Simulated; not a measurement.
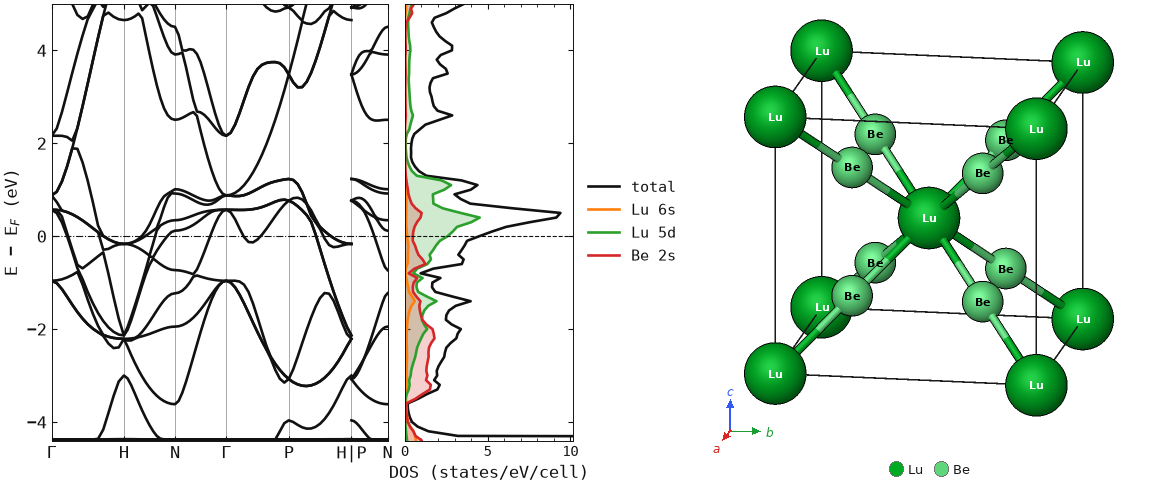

Band structure and density of states, beside the structure. Energies are counted from the Fermi level. The partial curves are projected on Löwdin-orthogonalised atomic shells; they sum to less than the total at higher energies, where shells without a projector contribute.

The material is LuBe$_{4}$, space group Im-3m (No. 229), 5 atoms in the cell; a = 5.19 Å, b = 5.19 Å, c = 5.19 Å, α = 109.47°, β = 109.47°, γ = 109.47°.

Method: DFT PBE, scalar-relativistic, plane waves, PAW, no spin polarisation, 10×10×10 k mesh.

### Is there a gap at the Fermi level?

A metal: 5 bands cross the Fermi level along this path.

### What is the density of states at the Fermi level?

The density of states at the Fermi level isn't well fixed here: it changes fast, and within 0.3 eV it runs from 3.4 to 7.5 per eV and cell.

### Which levels at P lie nearest to the Fermi level?

At P the nearest levels lie 3.08 eV below and 0.77 eV above the Fermi level.

### On which lines of the path do bands cross the Fermi level?

Bands cross the Fermi level on every line of the path.

The structure is an invented one, so it need not be a known or stable phase. Spin-orbit coupling is left out, which matters for Lu.

The PBE single point behind this (5 atoms in its input) took 66 s of wall time on one thread of Arm Neoverse V1, with a peak memory of 0.44 GiB. Command: `dft run input.yaml --threads 1 --pin off --max-ram 2048MiB --backend cpu --events-out ev --progress --plain --runs-dir out`. The host was shared, so the time is rough. The program was a development build.
